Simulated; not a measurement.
# Relaxation around Au on the Si site in SiO₂

Au on the Si site in SiO₂, a crystal with space group P3₁21: neutral, in a supercell of 72 atoms whose total spin moment was set to 1 μB. The atoms were relaxed with r²SCAN.

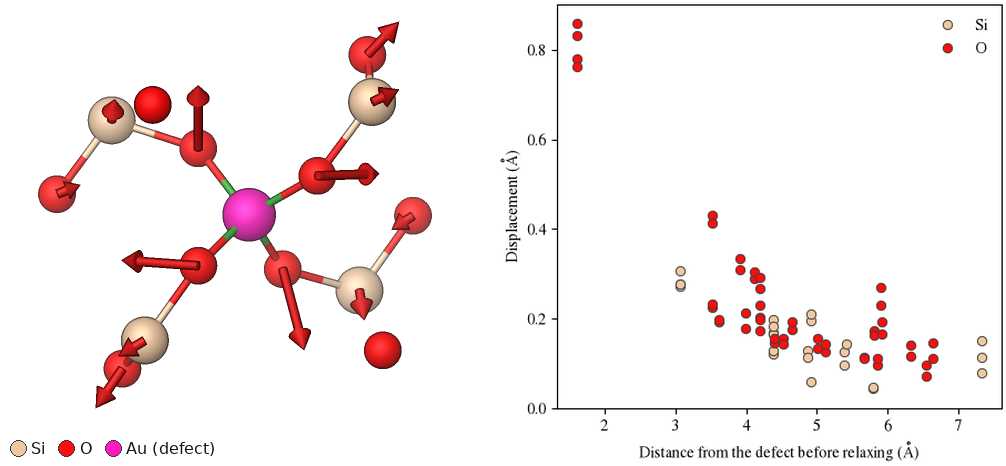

Left: the surroundings of the defect before relaxing, with arrows 2 times as long as the displacements. Right: how far each other atom moves.

The nearest neighbours of the Au atom are four O. Their distance from it grows from 1.61 to 1.93 Å on average. They don't all do so alike: afterwards they lie between 1.90 and 1.96 Å away. Most of their motion is sideways. The largest displacement of another atom is 0.86 Å; beyond 4.9 Å, half the shortest distance between a defect and its periodic image, no atom moves by more than 0.27 Å.

Cost of the run (relaxation of atoms, r2SCAN, spin-polarised, Si23AuO48, 72 atoms, k-mesh 1×1×1, cutoff 500 eV): 17 min of wall time on 4 threads of Arm Neoverse V1, shared host.
